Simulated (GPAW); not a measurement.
Computed N K edges (GPAW, LDA, excited-electron core hole (neutral cell), supercells with 5.8 to 6.9 Å between holes, Gaussian full width 0.9 eV up to 4 eV, rising linearly to 3.5 eV at 25 eV, without spin-orbit coupling) of these absorbers are given in random order:
A. TaN (P-6m2): 6 Ta at 2.23 Å (trigonal prismatic, site symmetry -6m2)
B. TaN (P6_3/mmc): 6 Ta at 2.15 Å (distorted trigonal prismatic, site symmetry -6m2)
C. TaN (Fm-3m): 6 Ta at 2.18 Å (octahedral, site symmetry m-3m)

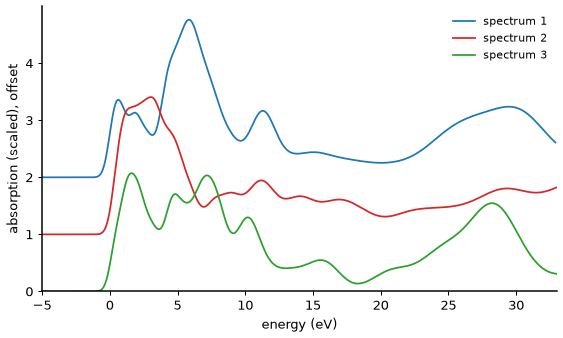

Energy from 395.0 eV of photon energy (total-energy differences, less 7.8 eV, the free-atom term for the hole's spin); mean of 1 over the first 20 eV. In the free atom LDA prices this hole about 4 eV below PBE, which is itself good to a few eV.

Which spectrum belongs to which crystal?

Spectrum 1 is B (rising edge 394.9 eV, maxima 0.6 eV (1.36) and 5.9 eV (2.76) above its zero). Spectrum 2 is A (rising edge 395.2 eV, maxima 2.9 eV (2.41) and 11.1 eV (0.95) above its zero). Spectrum 3 is C (rising edge 395.1 eV, maxima 1.4 eV (2.07) and 7.0 eV (2.03) above its zero). After the best relative shift (up to 4 eV allowed) the most alike pair, TaN (Fm-3m) and TaN (P6_3/mmc), differs by 36 % r.m.s., the least alike, TaN (Fm-3m) and TaN (P-6m2), by 49 %. Between 0 and 20 eV on the axis shown, these two part most near 7.0 eV, where TaN (Fm-3m) is higher by 1.5. The rising edges span 0.3 eV, lowest for TaN (P6_3/mmc). The computed edges of the forms differ. How much of a difference is left by the finite cells wasn't tested for these crystals.

 Lifetime broadening is put in by hand, and intensities beyond about 20 eV depend on it. Meshes are coarse enough for small ripples in TaN (P-6m2) and TaN (P6_3/mmc). Some cells keep the holes under 6.5 Å apart, so shapes are probably not fully converged. The structures are entries of the Crystallography Open Database, used as given.

Wall times in the study that this comes from, which may hold more runs than are used here (GPAW, LDA, TaN, cutoff 500 eV), on shared hosts:

| run | atoms | k-mesh | spectrum's k-mesh | empty bands | core hole | hardware | wall time |
| --- | --- | --- | --- | --- | --- | --- | --- |
| SCF | 2 | 10×10×10 | – | – | – | 4 MPI ranks of Arm Neoverse V2 | 3.6 s |
| SCF | 26 | 4×4×4 | – | – | – | 4 MPI ranks of Arm Neoverse V2 | 4 min |
| core-level spectrum | 26 | 4×4×4 | 5×5×5 | 228 | XCH | 4 MPI ranks of Arm Neoverse V2 | 13 min |
| SCF | 4 | 9×9×5 | – | – | – | 4 MPI ranks of Intel Xeon Platinum 8375C at 2.90GHz (Ice Lake) | 10 s |
| SCF | 16 | 4×4×4 | – | – | – | 4 MPI ranks of Intel Xeon Platinum 8375C at 2.90GHz (Ice Lake) | 1.8 min |
| core-level spectrum | 16 | 4×4×4 | 5×5×5 | 137 | XCH | 4 MPI ranks of Intel Xeon Platinum 8375C at 2.90GHz (Ice Lake) | 4.6 min |
| SCF | 2 | 10×10×9 | – | – | – | 4 MPI ranks of Intel Xeon 6975P-C (Granite Rapids) | 5 s |
| SCF | 24 | 3×3×3 | – | – | – | 4 MPI ranks of Intel Xeon 6975P-C (Granite Rapids) | 93 s |
| core-level spectrum | 24 | 3×3×3 | 4×4×4 | 216 | XCH | 4 MPI ranks of Intel Xeon 6975P-C (Granite Rapids) | 6.3 min |

[Hosts, paths, dates, database ids (printed as entryN), source tags and the programs' standing remarks are cut or masked in the printed files.]
